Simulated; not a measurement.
# Structure of BiSe

BiSe in the orthorhombic space group Immm, with a = 3.761 Å, b = 4.776 Å and c = 6.035 Å. Cell and atoms were relaxed with PBEsol.

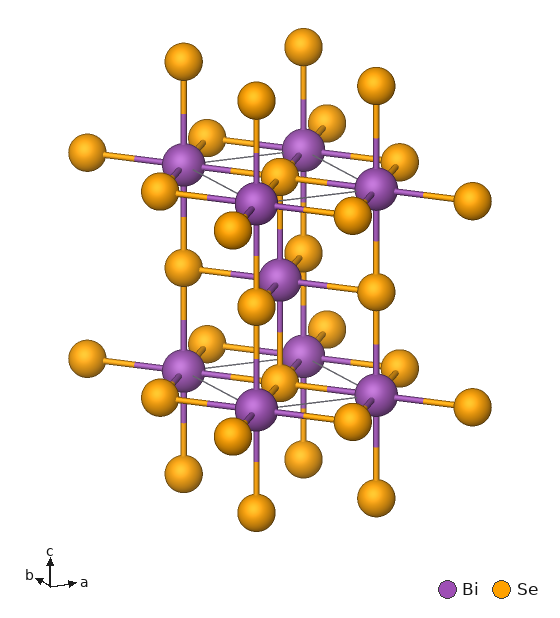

Atoms beyond the cell are drawn where they complete the neighbours of those inside.

Around each Bi lie six Se, at the corners of a distorted octahedron, 3.02–3.04 Å away. The BiSe₆ octahedra share edges and corners with one another. Each Se is bound to six Bi. The bonds link all atoms into one three-dimensional net.

With 2 formula units in a cell of 108.4 Å³ the density is 8.82 g/cm³.

Run time: 3.4 min on 4 threads of Arm Neoverse V2, shared host (cell relaxation, PBEsol, BiSe, 4 atoms, k-mesh 10×10×8, cutoff 420 eV).
